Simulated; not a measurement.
## Single-point calculation of Y

Y (2 atoms in the cell), computed with DFT, LDA, all-electron LAPW, Dirac equation with spin-orbit coupling; levels and slopes on a fine mesh.

The structure derives from an entry of the Crystallography Open Database. It belongs to a series of runs on one base structure; here: spin-orbit coupling on.

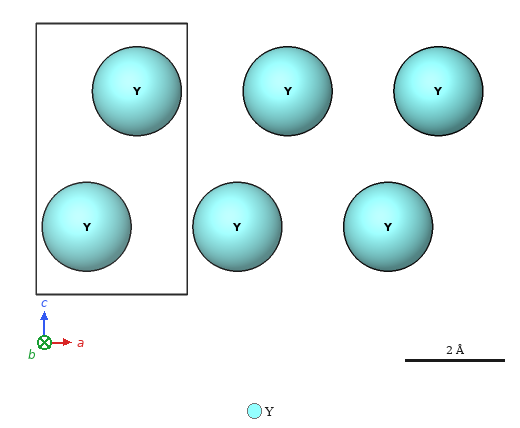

The structure as given in the input (spheres-only view of the cell of the calculation, repeated 3 × 1 × 1, along the b axis).

## The input
```yaml
crystal:
  lattice:
    - [3.54229564301, 0.0, 0.0]
    - [-1.7711478215, 3.06771801456, 0.0]
    - [0.0, 0.0, 5.51616578723]
  atoms:
    - { symbol: "Y", position: [0.333333333333, 0.666666666667, 0.25] }
    - { symbol: "Y", position: [0.666666666667, 0.333333333333, 0.75] }
kpoints:
  mp_grid: { grid: [10, 10, 6] }
scf:
  occupations: { method: fermi_dirac, width: 0.08 }
hamiltonian:
  xc: lda
  pseudopotentials: { kind: all_electron, lapw: { basis_error: 0.001 } }
magnetization:
  noncollinear: true
  spin_orbit: true
output:
  forces: true
  stress: true
  eigenvalues: true
  eigenstates:
    nscf_kmesh: { grid: [14, 14, 8] }
    de_dk: true
    e_range: [-14, 14]
checkpoint:
  write: ck
  write_wavefunctions: false
```

Hardware: 1 thread of Intel Xeon (Granite Rapids), 64 GiB of memory available, shared host.

Launched with:
```bash
dft run input.yaml --threads 1 --pin off --max-ram 3072MiB --backend cpu --events-out ev --progress --plain --runs-dir out
```

## Output
```
LAPW: plane waves up to 6.150 Å⁻¹, error target 1.0e-3 eV per atom; Dirac's equation on spinors; Y in spheres of 1.717 Å, 21 of its electrons in bands (how accurate: hamiltonian.pseudopotentials.lapw.basis_error, Limitations)
Engine: dft, x86_64-unknown-linux-gnu
Pseudopotentials: kind: all_electron
Pseudopotential: Y, LAPW, valence charge 21, lapw/all_electron/dirac/gaussian/Y, Dirac's equation, gaussian nucleus
Functional definition: SPW92
  exchange = slater_x
  correlation = pw_c
non-collinear run that drives no moment, with spin-orbit: no starting moment large enough to seed its density (crystal.atoms[].spin), no starting occupations that ask for one, no magnetisation constraint and no magnetic field, so the semilocal B_xc is pinned to zero
Crystal: 2 atoms, lattice volume = 59.943 Å³
Basis set: ecut = 144.0838332970819 eV, 251 PW (Γ), exchange–correlation at level 2
Bands: 52, of which v1, the nominal top of the filled ones, is band 42 counted from 1 (41 counted from 0)
Symmetry: 24 space group operations + 24 with time reversal
Magnetic group: BNS 194.264 (UNI 1494), of the structure as read, at distance tolerance 3.9e-5 Å
k-points: 56 of 600
Non-local potential: Y, projectors of the file, none
Initial density: superposition of atomic densities (chi_scale 0.1, normalization cell)
Initial wavefunctions: plane waves of lowest kinetic energy (no species holds an atomic orbital)
Functional: x = slater, c = lda
iter 1 solved again at ethr=1.19e-4 eV; its pass at ethr=1.00e-1 eV (dr2=5.00e-2 eV) is discarded
SCF iter   1: F=—  HF=-184052.423423 eV  |F-HF|=—  |Δ(HF+E_count)|=         —  Δρ=8.89e-3  dr2=5.05e-2  dr2_m=0.00e0 (ungated)  ethr=1.19e-4  |M|=0.00e0 ∫|m|=0.00e0 μB  β_m=0.30  ⟨swp⟩=3.1  Hψ=18363  notcnv=0
preconditioner: auto → Kerker (q_TF=auto, 2.571 Å⁻¹)  [metal: Δε(μ)=0.036 eV  Ē_g=3.141 eV  σ=0.080 eV  W_gap=0.11  n_scr=22 (ndim 8)  ℏωp=11.7 eV  f_vac=0.000  D(μ)=3.34/eV (n_scr^D=34)]
spin=Noncollinear: Kerker preconditioning applied to the charge; magnetization (m_x, m_y, m_z) channels mix plain (no charge-response kernel on spin).
SCF iter   2: F=—  HF=-184052.392570 eV  |F-HF|=—  |Δ(HF+E_count)|=   3.09e-2  Δρ=6.97e-3  dr2=3.25e-2  dr2_m=0.00e0 (ungated)  ethr=1.19e-4  |M|=0.00e0 ∫|m|=0.00e0 μB  β_m=0.52  ⟨swp⟩=2.0  Hψ=9106  notcnv=0
SCF iter   3: F=—  HF=-184052.379291 eV  |F-HF|=—  |Δ(HF+E_count)|=   1.33e-2  Δρ=3.19e-3  dr2=7.88e-3  dr2_m=0.00e0 (ungated)  ethr=7.73e-5  |M|=0.00e0 ∫|m|=0.00e0 μB  β_m=0.74  ⟨swp⟩=2.0  Hψ=9112  notcnv=0
SCF iter   4: F=—  HF=-184052.379853 eV  |F-HF|=—  |Δ(HF+E_count)|=   5.62e-4  Δρ=9.83e-4  dr2=8.96e-4  dr2_m=0.00e0 (ungated)  ethr=1.88e-5  |M|=0.00e0 ∫|m|=0.00e0 μB  β_m=0.81  ⟨swp⟩=2.0  Hψ=9112  notcnv=0
iter 5 solved again at ethr=1.65e-7 eV; its pass at ethr=2.13e-6 eV (dr2=6.91e-5 eV) is discarded
SCF iter   5: F=—  HF=-184052.379886 eV  |F-HF|=—  |Δ(HF+E_count)|=   3.36e-5  Δρ=2.82e-4  dr2=6.91e-5  dr2_m=0.00e0 (ungated)  ethr=1.65e-7  |M|=0.00e0 ∫|m|=0.00e0 μB  β_m=0.89  ⟨swp⟩=2.0  Hψ=15084  notcnv=0
SCF iter   6: F=—  HF=-184052.379887 eV  |F-HF|=—  |Δ(HF+E_count)|=   5.18e-7  Δρ=1.07e-4  dr2=9.31e-6  dr2_m=0.00e0 (ungated)  ethr=1.64e-7  |M|=0.00e0 ∫|m|=0.00e0 μB  β_m=0.94  ⟨swp⟩=2.0  Hψ=9110  notcnv=0
SCF iter   7: F=—  HF=-184052.379887 eV  |F-HF|=—  |Δ(HF+E_count)|=  7.57e-10  Δρ=1.44e-5  dr2=1.68e-7  dr2_m=0.00e0 (ungated)  ethr=2.22e-8  |M|=0.00e0 ∫|m|=0.00e0 μB  β_m=0.97  ⟨swp⟩=2.0  Hψ=9110  notcnv=0
SCF iter   8: F=—  HF=-184052.379887 eV  |F-HF|=—  |Δ(HF+E_count)|=   6.64e-9  Δρ=4.48e-6  dr2=1.50e-8  dr2_m=0.00e0 (ungated)  ethr=3.99e-10  |M|=0.00e0 ∫|m|=0.00e0 μB  β_m=0.99  ⟨swp⟩=3.0  Hψ=9278  notcnv=0
SCF iter   9: F=—  HF=-184052.379887 eV  |F-HF|=—  |Δ(HF+E_count)|=  3.78e-10  Δρ=8.99e-7  dr2=5.36e-10  dr2_m=0.00e0 (ungated)  ethr=3.56e-11  |M|=0.00e0 ∫|m|=0.00e0 μB  β_m=0.96  ⟨swp⟩=2.9  Hψ=9246  notcnv=0
SCF iter  10: F=—  HF=-184052.379887 eV  |F-HF|=—  |Δ(HF+E_count)|=  5.82e-11  Δρ=2.48e-7  dr2=3.08e-11  dr2_m=0.00e0 (ungated)  ethr=5.00e-12 (applied; sched 1.28e-12)  |M|=0.00e0 ∫|m|=0.00e0 μB  β_m=0.98  ⟨swp⟩=2.0  Hψ=9110  notcnv=0
SCF iter  11: F=-184052.379887 eV  HF=-184052.379887 eV  |F-HF|=1.16e-10  |Δ(HF+E_count)|=  2.91e-11  Δρ=6.44e-8  dr2=2.47e-12  dr2_m=0.00e0 (ungated)  ethr=5.00e-12 (applied; sched 1.00e-12)  |M|=0.00e0 ∫|m|=0.00e0 μB  ⟨swp⟩=2.0  Hψ=9110  notcnv=0
SCF 1 converged in 11 iterations: F = -184052.379887 eV  dr2 = 2.47e-12
```

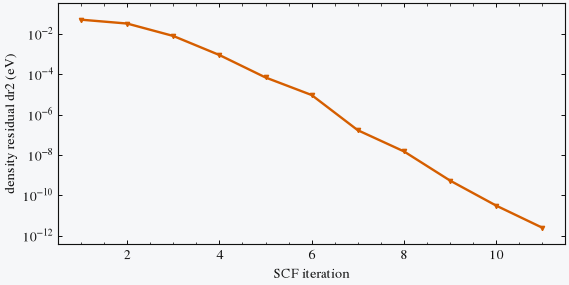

Convergence of the self-consistent field: density residual dr2 against the SCF iteration. The residual falls at every step.

```
NSCF: frozen V_eff on 120 k-points
SCF converged after 11 iterations
Magnetization: |M| = 0.0000 μB,  M = (+0.0000, +0.0000, +0.0000) μB
Absolute magnetization: 0.0000 μB (∫|m|)
  site 0: m = (+0.0000, +0.0000, +0.0000) μB, |m| = 0.0000 μB  (R = 1.72 Å)
  site 1: m = (+0.0000, +0.0000, +0.0000) μB, |m| = 0.0000 μB  (R = 1.72 Å)
Free energy (F): -184052.379887 eV
Harris-Foulkes:  -184052.379887 eV  (|F-HF|=1.16e-10)
Internal energy: -184052.307267 eV  (E = F + TS)
E sigma→0 (E₀):  -184052.343577 eV
Entropy (-TS):   -0.072620 eV (-36.310 meV/atom)
Fermi energy:    11.758392 eV
--- Per-component energies (eV) ---
  E_band       = -2859.772346
  E_kinetic    = 189827.281857
  E_xc         = -5762.854994
  E_electrostatic = -368116.734130  (all electrons and nuclei)
  E_smearing   = -0.072620  (= −TS)
  E_closure    = 0.000000  (closes the sum)
  E_atoms      = -184042.102115  (free atoms, spherical and without spin; not in F)
  Σ components = -184052.379887   (vs F -184052.379887, Δ=0.00e0)
  Basis errors (estimates in eV, not in F): energy 1.3e-4 per atom: plane waves 1.1e-4 (5.7e-5 summed), levels above the bands 1.3e-17, relativity 1.7e-9, radial functions 1.6e-5, core shells 2.5e-7; eigenvalues (radial functions only) 9.0e-7; not estimated: angular momenta, meshes, grids; target (lapw.basis_error) 1.0e-3; muffin-tin radii Y 1.717 Å
--- Forces (eV/Å), atoms counted from 1 ---
  atom   1  Y      0.00000000     0.00000000     0.00000000
  atom   2  Y     -0.00000000    -0.00000000    -0.00000000
  max |Σ_I F_I| component: 4.16e-17 eV/Å
--- Stress (GPa, compression-positive) ---
       -0.002066      -0.000000       0.000000
       -0.000000      -0.002066      -0.000000
        0.000000      -0.000000      -0.018648
  P = ⅓ Tr σ = -0.0076 GPa (-0.076 kbar)
--- Band table (eV; the first three rows and the last of 56) ---
  k-point 0: bands = ["-134.9731", "-134.9731", "-134.9731", "-134.9731", "-134.9671", "-134.9671", "-134.9671", "-134.9671", "-132.8261", "-132.8261", "-132.8261", "-132.8261", "-132.8246", "-132.8246", "-132.8246", "-132.8246", "-132.8186", "-132.8186", "-132.8186", "-132.8186", "-30.5654", "-30.5654", "-30.4509", "-30.4509", "-11.6573", "-11.6573", "-11.2678", "-11.2678", "-10.3027", "-10.3027", "-9.9091", "-9.9091", "-9.7776", "-9.7776", "-9.7424", "-9.7424", "6.9793", "6.9793", "9.7531", "9.7531", "13.0600", "13.0600", "13.4834", "13.4834", "13.5512", "13.5512", "13.9207", "13.9207", "14.1678", "14.1678", "14.2457", "14.2457"]
  k-point 1: bands = ["-134.9731", "-134.9731", "-134.9731", "-134.9731", "-134.9671", "-134.9671", "-134.9671", "-134.9671", "-132.8261", "-132.8261", "-132.8261", "-132.8261", "-132.8246", "-132.8246", "-132.8246", "-132.8246", "-132.8186", "-132.8186", "-132.8186", "-132.8186", "-30.5578", "-30.5578", "-30.4587", "-30.4587", "-11.6274", "-11.6274", "-11.2901", "-11.2901", "-10.2727", "-10.2727", "-9.9003", "-9.9003", "-9.7880", "-9.7880", "-9.7865", "-9.7865", "7.1821", "7.1821", "9.6671", "9.6671", "12.8210", "12.8210", "13.3790", "13.3790", "13.4346", "13.4346", "13.7298", "13.7298", "13.9984", "13.9984", "14.0664", "14.0664"]
  k-point 2: bands = ["-134.9731", "-134.9731", "-134.9731", "-134.9731", "-134.9671", "-134.9671", "-134.9671", "-134.9671", "-132.8261", "-132.8261", "-132.8261", "-132.8261", "-132.8246", "-132.8246", "-132.8246", "-132.8246", "-132.8186", "-132.8186", "-132.8186", "-132.8186", "-30.5371", "-30.5371", "-30.4798", "-30.4798", "-11.5484", "-11.5484", "-11.3536", "-11.3536", "-10.1856", "-10.1856", "-9.9065", "-9.9065", "-9.8765", "-9.8765", "-9.8108", "-9.8108", "7.7475", "7.7475", "9.2761", "9.2761", "12.5642", "12.5642", "13.2495", "13.2495", "13.2953", "13.2953", "13.3480", "13.3480", "13.6622", "13.6622", "13.7180", "13.7180"]
  k-point 55: bands = ["-134.9731", "-134.9731", "-134.9731", "-134.9731", "-134.9671", "-134.9671", "-134.9671", "-134.9671", "-132.8261", "-132.8261", "-132.8261", "-132.8261", "-132.8246", "-132.8246", "-132.8246", "-132.8246", "-132.8186", "-132.8186", "-132.8186", "-132.8186", "-30.4505", "-30.4505", "-30.4505", "-30.4505", "-11.6489", "-11.6489", "-11.6234", "-11.6234", "-10.3800", "-10.3800", "-10.2126", "-10.2126", "-10.0754", "-10.0754", "-9.9330", "-9.9330", "10.9471", "10.9471", "10.9822", "10.9822", "11.6508", "11.6508", "11.6903", "11.6903", "12.2680", "12.2680", "12.3337", "12.3337", "14.5650", "14.5650", "14.6138", "14.6138"]
--- Fermi surface from the table of eigenstates, both spin states counted (twice the sheets' area in a run without spin) ---
  How far the three rows differ hints at the mesh's error and does not bound it.
  reading                E - E_F (eV)   area (Å⁻²)  resistivity times mean free path along x, y, z (Ω·m²), under one mean free path over the surface
  by tetrahedra                0.0020       34.068  1.2272e-15  1.2272e-15  5.8365e-16
  by the states' slopes        0.0054       26.603  1.3748e-15  1.3748e-15  8.6525e-16
  on every second point       -0.0111       28.255  1.2180e-15  1.2180e-15  8.8441e-16
```

## Summary

| quantity | value |
| --- | --- |
| outcome | converged |
| space group (tolerance 0.01 Å) | P6₃/mmc (194) |
| electrons in bands (core shells apart) | 42 |
| free energy | −184052.3799 eV |
| Fermi energy | 11.758 eV |
| net moment of the cell | 0.00 μB |
| integrated absolute moment | 0.00 μB |
| pressure | −0.01 GPa |
| largest force (length of the vector) | under 0.001 eV/Å |
| wall time | 95 s |
| peak memory | 0.57 GiB |
